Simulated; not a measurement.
**LiF: a listed cell, distorted in several ways**

A set of self-consistent runs on LiF under moves of single atoms, random distortions, swapped elements, distortions that keep the symmetry, to map its energy surface near the listed cell.

Program: an electronic-structure code. Level of theory: DFT PBE, scalar-relativistic, plane waves, PAW. These are calculated values, not measurements.

**1. The system as given**

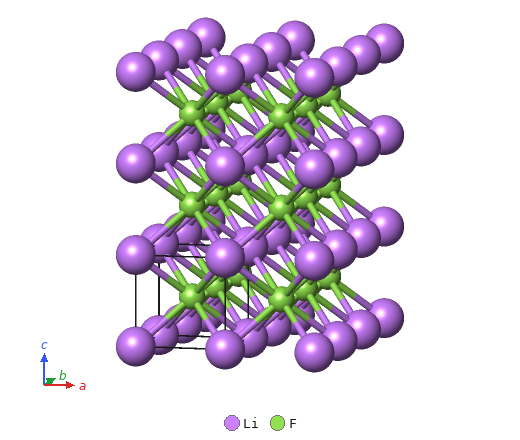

The starting structure, seen slightly off an axis (lithium purple, fluorine green). 2×3×3 cells are drawn. Atoms on the faces are drawn again on the opposite ones.

Structure file:

```cif
data_structure
_symmetry_space_group_name_H-M 'Pm-3m'
_symmetry_Int_Tables_number 221
_cell_length_a 2.5595
_cell_length_b 2.5595
_cell_length_c 2.5595
_cell_angle_alpha 90.000
_cell_angle_beta 90.000
_cell_angle_gamma 90.000
_cell_volume 16.77
loop_
_atom_site_label
_atom_site_type_symbol
_atom_site_symmetry_multiplicity
_atom_site_Wyckoff_symbol
_atom_site_fract_x
_atom_site_fract_y
_atom_site_fract_z
_atom_site_occupancy
Li1 Li 1 a 0.00000 0.00000 0.00000 1
F1 F 1 b 0.50000 0.50000 0.50000 1
```

The structure comes from the Materials Project (structure only).

**2. A random distortion, cell strained**

What differs from the listed cell: strain xx, yy, zz, yz, xz, xy = +3.5, +4.0, +3.6, -0.5, +0.3, -0.3 %; atoms moved by 0.06 Å root mean square, at most 0.06 Å.

input.yaml reads:

```yaml
crystal:
  lattice:
    - [2.649193441, -0.0087791982, 0.0077041943]
    - [-0.0087791982, 2.6607113395, -0.012797665]
    - [0.0077041943, -0.012797665, 2.6509595188]
  atoms:
    - { symbol: Li, position: [0.0118693527, -0.0031646398, 0.0199645795] }
    - { symbol: F, position: [0.4881306473, 0.5031646398, 0.4800354205] }
basis:
  ecutwfc: 420
kpoints:
  mp_grid: { grid: [10, 10, 10] }
hamiltonian:
  xc: pbe
scf:
  occupations: { method: gaussian, width: 0.02 }
output:
  forces: true
  stress: true
  eigenvalues: true
```

Launch:

```
> dft run input.yaml --threads 1 --pin off --max-ram 1331MiB --backend cpu --events-out ev --progress --plain --runs-dir out
```

Standard output:

```text
Warning: RAYON_NUM_THREADS=1 ignored (pool sized by the plan → 1); use --threads N
Engine: dft, x86_64-unknown-linux-gnu
Pseudopotentials: kind: paw
Pseudopotential: Li, paw, valence charge 3, recommended cutoff 420 eV (normal), Li.paw
Pseudopotential: F, paw, valence charge 7, recommended cutoff 420 eV (normal), F.paw
Functional definition: PBE
  parameter kappa = 0.804
  parameter beta = 0.06672455060314922
  exchange = pbe_x(kappa = kappa, mu = beta*pi^2/3)
  correlation = pbe_c(beta = beta)
Crystal: 2 atoms, lattice volume = 18.685 Å³
Basis set: ecut = 420 eV, 365 PW (Γ), exchange–correlation on 36×36×36 points (8 copies of the dense FFT grid, shifted against one another)
Bands: 9, of which v1, the nominal top of the filled ones, is band 5 counted from 1 (4 counted from 0)
Symmetry: 1 space group operations
Space group: P1 (ITA 1), of the structure as read, at distance tolerance 2.7e-5 Å
k-points: 504 of 1000 (time reversal used)
Non-local potential: Li, projectors of the file, l = 0: 3, l = 1: 2, l = 2: 1
Non-local potential: F, projectors of the file, l = 0: 2, l = 1: 2, l = 2: 1
PAW form: soft (Blöchl's): semilocal exchange-correlation on the pseudo side does not see the compensation charge
PAW one-centre angular grid: Li, 110 points (default); XC on 64 Gauss nodes
PAW one-centre angular grid: F, 110 points (default); XC on 64 Gauss nodes
Initial density: superposition of atomic densities (neutral atoms: chi_scale 0, normalization atom), corrected by the library's trained network
Initial wavefunctions: pseudopotential atomic-orbital guess
Functional: x = pbe(κ = 0.804, μ = 0.2195149727645171), c = pbe(β = 0.06672455060314922)
SCF iter   1: F=—  HF=-1015.547277 eV  |F-HF|=—  |Δ(HF+E_count)|=         —  Δρ=7.16e-4  dr2=6.40e-5  ethr=1.77e-3  ⟨swp⟩=5.9  Hψ=28623  notcnv=0
preconditioner: auto → none  [insulator: Δε(μ)=6.655 eV  Ē_g=20.638 eV  σ=0.020 eV  W_gap=1.00  n_scr=6 (ndim 8)  ℏωp=24.3 eV  f_vac=0.000  D(μ)=0.00/eV (n_scr^D=0)  ε∞_Penn≈2.4]
SCF iter   2: F=—  HF=-1015.546937 eV  |F-HF|=—  |Δ(HF+E_count)|=   3.40e-4  Δρ=1.07e-3  dr2=2.00e-4  ethr=6.40e-7  ⟨swp⟩=2.0  Hψ=12407  notcnv=0
SCF iter   3: F=—  HF=-1015.546890 eV  |F-HF|=—  |Δ(HF+E_count)|=   4.63e-5  Δρ=4.49e-4  dr2=1.11e-5  ethr=6.40e-7  ⟨swp⟩=2.0  Hψ=6560  notcnv=0
SCF iter   4: F=—  HF=-1015.546910 eV  |F-HF|=—  |Δ(HF+E_count)|=   1.97e-5  Δρ=7.26e-4  dr2=5.84e-5  ethr=1.11e-7  ⟨swp⟩=2.0  Hψ=6552  notcnv=0  recentre
SCF iter   5: F=—  HF=-1015.546897 eV  |F-HF|=—  |Δ(HF+E_count)|=   1.34e-5  Δρ=3.51e-4  dr2=1.36e-5  ethr=1.11e-7  ⟨swp⟩=2.3  Hψ=6231  notcnv=0
SCF iter   6: F=—  HF=-1015.546893 eV  |F-HF|=—  |Δ(HF+E_count)|=   3.58e-6  Δρ=1.01e-4  dr2=1.34e-6  ethr=1.11e-7  ⟨swp⟩=2.2  Hψ=6435  notcnv=0
SCF iter   7: F=-1015.546893 eV  HF=-1015.546893 eV  |F-HF|=6.15e-8  |Δ(HF+E_count)|=   3.76e-7  Δρ=2.26e-5  dr2=7.22e-8  ethr=1.00e-9  ⟨swp⟩=2.1  Hψ=15443  notcnv=0
SCF 1 converged in 7 iterations: F = -1015.546893 eV  dr2 = 7.22e-8
SCF converged after 7 iterations
Free energy (F): -1015.546893 eV
Harris-Foulkes:  -1015.546893 eV  (|F-HF|=6.15e-8)
Internal energy: -1015.546893 eV  (E = F + TS)
E sigma→0 (E₀):  -1015.546893 eV
Fermi energy:    4.475784 eV
--- Per-component energies (eV) ---
  E_band       = -123.382380
  E_kinetic    = 228.517474
  E_local      = -671.835036  (includes V_loc(G=0)·N_el)
  E_nonlocal   = 40.024413
  E_hartree    = 237.847626
  E_xc         = -91.328830
  E_vxc        = -117.112203  (∫ρ·V_xc dr)
  E_paw        = -221.409465  (= ΣΔE_a)
  E_vpaw       = -78.666767  (= ΣTr[D̂ρ^β])
  E_aug_tail   = 0.002117  (compensation charges beyond the density's cutoff)
  E_ewald      = -537.365191
  E_smearing   = -0.000000  (= −TS)
  E_closure    = -0.000000  (closes the sum)
  Σ components = -1015.546893   (vs F -1015.546893, Δ=0.00e0)
--- Forces (eV/Å), atoms counted from 1 ---
  atom   1  Li     0.04568575    -0.01534994     0.07817385
  atom   2  F     -0.04568779     0.01535290    -0.07816858
  max |Σ_I F_I| component: 5.27e-6 eV/Å
--- Stress (GPa, compression-positive) ---
       -5.218901      -0.214747       0.321335
       -0.214747      -6.346692      -0.325432
        0.321335      -0.325432      -5.128427
  P = ⅓ Tr σ = -5.5647 GPa (-55.647 kbar)
--- Band table (eV; the first three rows and the last of 504) ---
  k-point 0: bands = ["-41.8478", "-19.2438", "0.5234", "0.5696", "0.5912", "7.8168", "19.0889", "19.2365", "20.7421"]
  k-point 1: bands = ["-41.8449", "-19.2100", "0.2634", "0.5589", "0.6089", "8.0642", "17.7403", "19.4409", "20.7176"]
  k-point 2: bands = ["-41.8372", "-19.1200", "-0.4741", "0.6406", "0.6885", "8.6264", "16.1479", "20.0277", "20.6496"]
  k-point 503: bands = ["-41.7665", "-18.1449", "-0.8257", "-0.7991", "-0.7863", "11.9393", "12.0218", "12.1093", "23.4651"]
```

Run time: 15 s. Hardware: 1 thread of an x86-64 CPU, shared host; peak memory 0.41 GiB.

**3. A distortion that keeps the symmetry**

The change: strain xx, yy, zz, yz, xz, xy = +1.4, +1.4, +1.4, +0.0, +0.0, +0.0 %.

input.yaml reads:

```yaml
crystal:
  lattice:
    - [2.5956224153, 0.0, 0.0]
    - [0.0, 2.5956224153, 0.0]
    - [0.0, 0.0, 2.5956224153]
  atoms:
    - { symbol: Li, position: [0.0, 0.0, 0.0] }
    - { symbol: F, position: [0.5, 0.5, 0.5] }
basis:
  ecutwfc: 420
kpoints:
  mp_grid: { grid: [10, 10, 10] }
hamiltonian:
  xc: pbe
scf:
  occupations: { method: gaussian, width: 0.02 }
output:
  forces: true
  stress: true
  eigenvalues: true
  populations: true
```

Launch:

```
> dft run input.yaml --threads 1 --pin off --max-ram 1331MiB --backend cpu --events-out ev --progress --plain --runs-dir out
```

Standard output:

```text
Warning: RAYON_NUM_THREADS=1 ignored (pool sized by the plan → 1); use --threads N
[... 9 set-up lines as earlier in the session ...]
Crystal: 2 atoms, lattice volume = 17.487 Å³
Basis set: ecut = 420 eV, 341 PW (Γ), exchange–correlation on 36×36×36 points (8 copies of the dense FFT grid, shifted against one another)
Bands: 9, of which v1, the nominal top of the filled ones, is band 5 counted from 1 (4 counted from 0)
Symmetry: 48 space group operations
Space group: Pm-3m (ITA 221), of the structure as read, at distance tolerance 2.6e-5 Å
k-points: 56 of 1000
[... 8 set-up lines as earlier in the session ...]
SCF iter   1: F=—  HF=-1015.573331 eV  |F-HF|=—  |Δ(HF+E_count)|=         —  Δρ=7.49e-4  dr2=6.87e-5  ethr=1.77e-3  ⟨swp⟩=5.7  Hψ=3143  notcnv=0
preconditioner: auto → none  [insulator: Δε(μ)=7.151 eV  Ē_g=21.283 eV  σ=0.020 eV  W_gap=1.00  n_scr=6 (ndim 8)  ℏωp=25.1 eV  f_vac=0.000  D(μ)=0.00/eV (n_scr^D=0)  ε∞_Penn≈2.4]
SCF iter   2: F=—  HF=-1015.572867 eV  |F-HF|=—  |Δ(HF+E_count)|=   4.64e-4  Δρ=9.98e-4  dr2=1.68e-4  ethr=6.87e-7  ⟨swp⟩=2.1  Hψ=1357  notcnv=0
SCF iter   3: F=—  HF=-1015.572860 eV  |F-HF|=—  |Δ(HF+E_count)|=   6.60e-6  Δρ=9.01e-4  dr2=1.39e-4  ethr=6.87e-7  ⟨swp⟩=1.0  Hψ=504  notcnv=0
SCF iter   4: F=—  HF=-1015.572831 eV  |F-HF|=—  |Δ(HF+E_count)|=   2.94e-5  Δρ=3.53e-4  dr2=1.29e-5  ethr=6.87e-7  ⟨swp⟩=2.3  Hψ=666  notcnv=0
SCF iter   5: F=—  HF=-1015.572911 eV  |F-HF|=—  |Δ(HF+E_count)|=   8.00e-5  Δρ=1.28e-3  dr2=2.12e-4  ethr=1.29e-7  ⟨swp⟩=2.0  Hψ=912  notcnv=0  recentre
SCF iter   6: F=—  HF=-1015.572851 eV  |F-HF|=—  |Δ(HF+E_count)|=   6.03e-5  Δρ=3.11e-4  dr2=1.29e-5  ethr=1.29e-7  ⟨swp⟩=2.0  Hψ=819  notcnv=0
SCF iter   7: F=-1015.572847 eV  HF=-1015.572847 eV  |F-HF|=3.05e-8  |Δ(HF+E_count)|=   3.83e-6  Δρ=1.67e-5  dr2=3.72e-8  ethr=1.00e-9  ⟨swp⟩=2.6  Hψ=1843  notcnv=0
SCF 1 converged in 7 iterations: F = -1015.572847 eV  dr2 = 3.72e-8
SCF converged after 7 iterations
Free energy (F): -1015.572847 eV
Harris-Foulkes:  -1015.572847 eV  (|F-HF|=3.05e-8)
Internal energy: -1015.572847 eV  (E = F + TS)
E sigma→0 (E₀):  -1015.572847 eV
Fermi energy:    5.263430 eV
--- Per-component energies (eV) ---
  E_band       = -118.894647
  E_kinetic    = 229.240212
  E_local      = -651.889263  (includes V_loc(G=0)·N_el)
  E_nonlocal   = 40.106774
  E_hartree    = 229.907604
  E_xc         = -91.531698
  E_vxc        = -117.396029  (∫ρ·V_xc dr)
  E_paw        = -221.511352  (= ΣΔE_a)
  E_vpaw       = -78.779091  (= ΣTr[D̂ρ^β])
  E_aug_tail   = 0.002163  (compensation charges beyond the density's cutoff)
  E_ewald      = -549.897287
  E_smearing   = -0.000000  (= −TS)
  E_closure    = -0.000000  (closes the sum)
  Σ components = -1015.572847   (vs F -1015.572847, Δ=0.00e0)
--- Forces (eV/Å), atoms counted from 1 ---
  atom   1  Li     0.00000000    -0.00000000    -0.00000000
  atom   2  F      0.00000000    -0.00000000     0.00000000
  max |Σ_I F_I| component: 1.26e-29 eV/Å
--- Stress (GPa, compression-positive) ---
       -2.561600       0.000000       0.000000
       -0.000000      -2.561600       0.000000
        0.000000       0.000000      -2.561600
  P = ⅓ Tr σ = -2.5616 GPa (-25.616 kbar)
--- Band table (eV; the first three rows and the last of 56) ---
  k-point 0: bands = ["-41.2157", "-18.9408", "1.0511", "1.0511", "1.0511", "8.8504", "20.2807", "20.2807", "22.0697"]
  k-point 1: bands = ["-41.2120", "-18.9026", "0.7137", "1.0845", "1.0845", "9.0968", "18.7866", "20.5023", "22.0348"]
  k-point 2: bands = ["-41.2022", "-18.8007", "-0.0799", "1.1744", "1.1744", "9.6430", "17.1720", "21.1668", "21.9310"]
  k-point 55: bands = ["-41.1126", "-17.6587", "-0.4380", "-0.4380", "-0.4380", "12.7042", "12.7042", "12.7042", "25.1776"]
--- Löwdin populations: 2 sites ---
  site symbol       q [e]
     0     Li      2.2285
     1      F      7.7108
  spilling = 0.006071 (of n_electrons = 10.000000)
```

Wall time 2.1 s (1 thread of an x86-64 CPU, shared host); peak memory 0.28 GiB.

Per atom:

```tsv
atom	Löwdin electrons
Li1	2.23
F2	7.71
```

**4. Random moves and strain, cell strained**

The change: strain xx, yy, zz, yz, xz, xy = +5.3, +4.8, +4.3, +0.0, -0.3, -0.2 %; atoms moved by 0.10 Å root mean square, at most 0.10 Å.

input.yaml reads:

```yaml
crystal:
  lattice:
    - [2.6963400388, -0.0046583501, -0.0070643111]
    - [-0.0046583501, 2.6834655879, 0.0004095253]
    - [-0.0070643111, 0.0004095253, 2.6708214948]
  atoms:
    - { symbol: Li, position: [-0.0002266038, 0.0077982976, 0.0382843276] }
    - { symbol: F, position: [0.5002266038, 0.4922017024, 0.4617156724] }
basis:
  ecutwfc: 420
kpoints:
  mp_grid: { grid: [10, 10, 10] }
hamiltonian:
  xc: pbe
scf:
  occupations: { method: gaussian, width: 0.02 }
output:
  forces: true
  stress: true
  eigenvalues: true
```

Launch:

```
> dft run input.yaml --threads 1 --pin off --max-ram 1331MiB --backend cpu --events-out ev --progress --plain --runs-dir out
```

Standard output:

```text
Warning: RAYON_NUM_THREADS=1 ignored (pool sized by the plan → 1); use --threads N
[... 9 set-up lines as earlier in the session ...]
Crystal: 2 atoms, lattice volume = 19.325 Å³
Basis set: ecut = 420 eV, 383 PW (Γ), exchange–correlation on 40×36×36 points (8 copies of the dense FFT grid, shifted against one another)
Bands: 9, of which v1, the nominal top of the filled ones, is band 5 counted from 1 (4 counted from 0)
[... 2 set-up lines as earlier in the session ...]
k-points: 504 of 1000 (time reversal used)
[... 8 set-up lines as earlier in the session ...]
SCF iter   1: F=—  HF=-1015.532478 eV  |F-HF|=—  |Δ(HF+E_count)|=         —  Δρ=6.94e-4  dr2=5.17e-5  ethr=1.77e-3  ⟨swp⟩=5.9  Hψ=28687  notcnv=0
preconditioner: auto → none  [insulator: Δε(μ)=6.397 eV  Ē_g=20.357 eV  σ=0.020 eV  W_gap=1.00  n_scr=6 (ndim 8)  ℏωp=23.9 eV  f_vac=0.000  D(μ)=0.00/eV (n_scr^D=0)  ε∞_Penn≈2.4]
SCF iter   2: F=—  HF=-1015.532071 eV  |F-HF|=—  |Δ(HF+E_count)|=   4.06e-4  Δρ=1.23e-3  dr2=2.62e-4  ethr=5.17e-7  ⟨swp⟩=2.0  Hψ=12074  notcnv=0
SCF iter   3: F=—  HF=-1015.532002 eV  |F-HF|=—  |Δ(HF+E_count)|=   6.94e-5  Δρ=4.19e-4  dr2=1.18e-5  ethr=5.17e-7  ⟨swp⟩=2.0  Hψ=6572  notcnv=0
SCF iter   4: F=—  HF=-1015.532031 eV  |F-HF|=—  |Δ(HF+E_count)|=   2.92e-5  Δρ=9.01e-4  dr2=1.00e-4  ethr=1.18e-7  ⟨swp⟩=2.0  Hψ=6559  notcnv=0  recentre
SCF iter   5: F=—  HF=-1015.532002 eV  |F-HF|=—  |Δ(HF+E_count)|=   2.97e-5  Δρ=1.13e-4  dr2=1.55e-6  ethr=1.18e-7  ⟨swp⟩=2.0  Hψ=6552  notcnv=0
SCF iter   6: F=—  HF=-1015.532001 eV  |F-HF|=—  |Δ(HF+E_count)|=   3.17e-7  Δρ=5.08e-5  dr2=3.79e-7  ethr=1.55e-8  ⟨swp⟩=1.1  Hψ=4654  notcnv=0
SCF iter   7: F=-1015.532001 eV  HF=-1015.532001 eV  |F-HF|=3.01e-8  |Δ(HF+E_count)|=   1.00e-7  Δρ=1.53e-5  dr2=3.55e-8  ethr=1.00e-9  ⟨swp⟩=2.0  Hψ=15006  notcnv=0
SCF 1 converged in 7 iterations: F = -1015.532001 eV  dr2 = 3.55e-8
SCF converged after 7 iterations
Free energy (F): -1015.532001 eV
Harris-Foulkes:  -1015.532001 eV  (|F-HF|=3.01e-8)
Internal energy: -1015.532001 eV  (E = F + TS)
E sigma→0 (E₀):  -1015.532001 eV
Fermi energy:    4.106217 eV
--- Per-component energies (eV) ---
  E_band       = -125.596937
  E_kinetic    = 228.243046
  E_local      = -683.093411  (includes V_loc(G=0)·N_el)
  E_nonlocal   = 39.996531
  E_hartree    = 242.439966
  E_xc         = -91.245445
  E_vxc        = -116.995155  (∫ρ·V_xc dr)
  E_paw        = -221.372307  (= ΣΔE_a)
  E_vpaw       = -78.624534  (= ΣTr[D̂ρ^β])
  E_aug_tail   = 0.002025  (compensation charges beyond the density's cutoff)
  E_ewald      = -530.502406
  E_smearing   = -0.000000  (= −TS)
  E_closure    = -0.000000  (closes the sum)
  Σ components = -1015.532001   (vs F -1015.532001, Δ=0.00e0)
--- Forces (eV/Å), atoms counted from 1 ---
  atom   1  Li    -0.00321900     0.02946070     0.15732718
  atom   2  F      0.00321900    -0.02946364    -0.15733231
  max |Σ_I F_I| component: 5.13e-6 eV/Å
--- Stress (GPa, compression-positive) ---
       -8.016786      -0.093217      -0.154076
       -0.093217      -6.913225       0.161443
       -0.154076       0.161443      -4.582646
  P = ⅓ Tr σ = -6.5042 GPa (-65.042 kbar)
--- Band table (eV; the first three rows and the last of 504) ---
  k-point 0: bands = ["-42.1398", "-19.4009", "0.2538", "0.3014", "0.3923", "7.3181", "18.3238", "18.7433", "20.1075"]
  k-point 1: bands = ["-42.1372", "-19.3685", "0.0824", "0.2849", "0.3310", "7.5668", "17.2179", "18.9474", "20.0952"]
  k-point 2: bands = ["-42.1303", "-19.2820", "-0.6408", "0.3640", "0.4088", "8.1344", "15.7117", "19.5465", "20.0524"]
  k-point 503: bands = ["-42.0675", "-18.3887", "-1.0196", "-1.0052", "-0.9668", "11.6197", "11.7637", "11.8401", "22.7066"]
```

It took 16 s on 1 thread of an x86-64 CPU, shared host; peak memory 0.42 GiB.

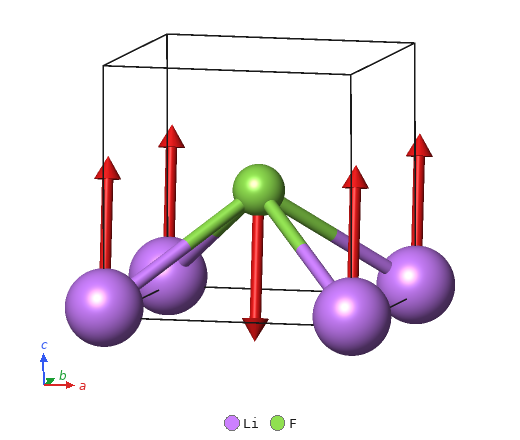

The distorted cell with the forces as red arrows; the longest stands for 0.16 eV/Å.

**5. Substitution of an element, cell strained: F → Cl, first probe**

The change: Cl takes all sites of F, and lengths are scaled by 1.146 as a first guess of the size; strain xx, yy, zz, yz, xz, xy = +1.3, +1.3, +1.3, +0.0, +0.0, +0.0 %.

input.yaml reads:

```yaml
crystal:
  lattice:
    - [2.9699553617, 0.0, 0.0]
    - [0.0, 2.9699553617, 0.0]
    - [0.0, 0.0, 2.9699553617]
  atoms:
    - { symbol: Li, position: [0.0, 0.0, 0.0] }
    - { symbol: Cl, position: [0.5, 0.5, 0.5] }
basis:
  ecutwfc: 420
kpoints:
  mp_grid: { grid: [6, 6, 6] }
hamiltonian:
  xc: pbe
scf:
  occupations: { method: gaussian, width: 0.1 }
output:
  forces: true
  stress: true
  eigenvalues: true
```

Launch:

```
> dft run input.yaml --threads 1 --pin off --max-ram 1331MiB --backend cpu --events-out ev --progress --plain --runs-dir out
```

Standard output:

```text
[... 32 lines left out ...]
SCF 1 converged in 6 iterations: F = -1286.866740 eV  dr2 = 2.45e-10
SCF converged after 6 iterations
Free energy (F): -1286.866740 eV
Harris-Foulkes:  -1286.866740 eV  (|F-HF|=1.44e-10)
Internal energy: -1286.866740 eV  (E = F + TS)
E sigma→0 (E₀):  -1286.866740 eV
Fermi energy:    8.019248 eV
--- Per-component energies (eV) ---
  E_band       = -78.653149
  E_kinetic    = 188.296725
  E_local      = -265.189671  (includes V_loc(G=0)·N_el)
  E_nonlocal   = -4.309730
  E_hartree    = 75.758812
  E_xc         = -120.389330
  E_vxc        = -139.272725  (∫ρ·V_xc dr)
  E_paw        = -680.445373  (= ΣΔE_a)
  E_vpaw       = -9.695289  (= ΣTr[D̂ρ^β])
  E_aug_tail   = 0.000101  (compensation charges beyond the density's cutoff)
  E_ewald      = -480.588275
  E_smearing   = -0.000000  (= −TS)
  E_closure    = -0.000000  (closes the sum)
  Σ components = -1286.866740   (vs F -1286.866740, Δ=0.00e0)
--- Forces (eV/Å), atoms counted from 1 ---
  atom   1  Li    -0.00000000     0.00000000    -0.00000000
  atom   2  Cl     0.00000000    -0.00000000    -0.00000000
  max |Σ_I F_I| component: 7.15e-31 eV/Å
--- Stress (GPa, compression-positive) ---
       18.417556       0.000000       0.000000
       -0.000000      18.417556       0.000000
        0.000000      -0.000000      18.417556
  P = ⅓ Tr σ = 18.4176 GPa (184.176 kbar)
--- Band table (eV; the first three rows and the last of 20) ---
  k-point 0: bands = ["-39.4426", "-10.0680", "4.6159", "4.6159", "4.6159", "11.8251", "13.7368", "13.7368", "21.0584"]
  k-point 1: bands = ["-39.4401", "-9.8672", "3.1222", "4.7920", "4.7920", "12.2086", "14.1020", "15.3702", "19.1558"]
  k-point 2: bands = ["-39.4352", "-9.4097", "0.9618", "5.1827", "5.1827", "12.3241", "15.0550", "16.9781", "16.9781"]
  k-point 19: bands = ["-39.4155", "-7.2444", "2.1200", "2.1200", "2.1200", "10.0600", "10.0600", "10.0600", "20.0277"]
```

Run time: 1.2 s. Hardware: 1 thread of an x86-64 CPU, shared host; peak memory 0.28 GiB.

[end of part 1 of 2]
